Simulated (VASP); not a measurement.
# CsPbBr₃: electron bands, by element

CsPbBr₃, tetragonal, space group I4/mcm (No. 140), a = 8.198 Å and c = 12.086 Å. Calculated in VASP with the AM05 functional (3 × 3 × 3 k-points). The size of the dots shows how much of each state lies on each element, as shares of the weight projected on atoms.

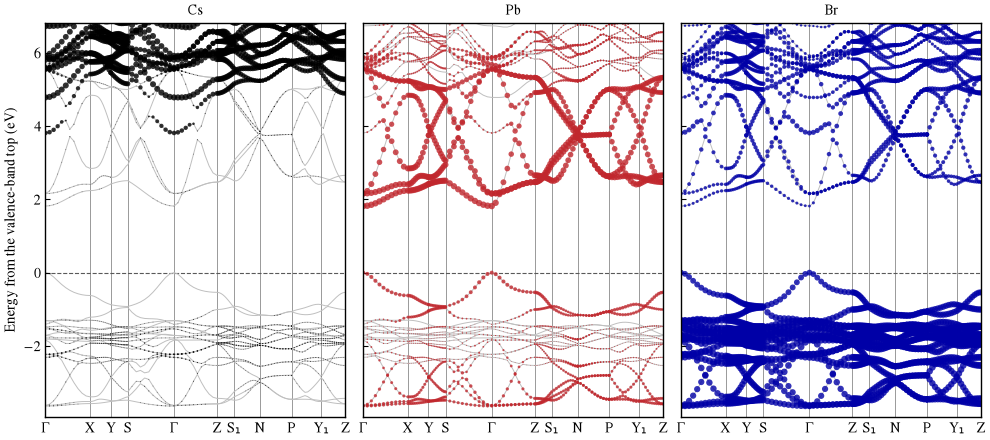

At the valence-band top, at Γ, 69 % of the weight lies on Br and 31 % on Pb. At the conduction-band bottom, at Γ, 83 % of the weight lies on Pb, 16 % on Br and 1 % on Cs. Both band edges lie at Γ on this path. The gap is 1.82 eV and direct on this path, to within 0.01 eV. AM05 as a rule gives too small a gap, so the measured one is probably larger. The run leaves out spin–orbit coupling, which for Pb splits and shifts bands noticeably. The run says nothing on whether this crystal structure is the stable one.

Measured cost: 3 min on 8 MPI ranks of Intel Xeon Platinum 8488C (Sapphire Rapids), shared host (VASP, SCF and bands, AM05, CsPbBr3, 10 atoms, k-mesh 3×3×3, cutoff 400 eV).
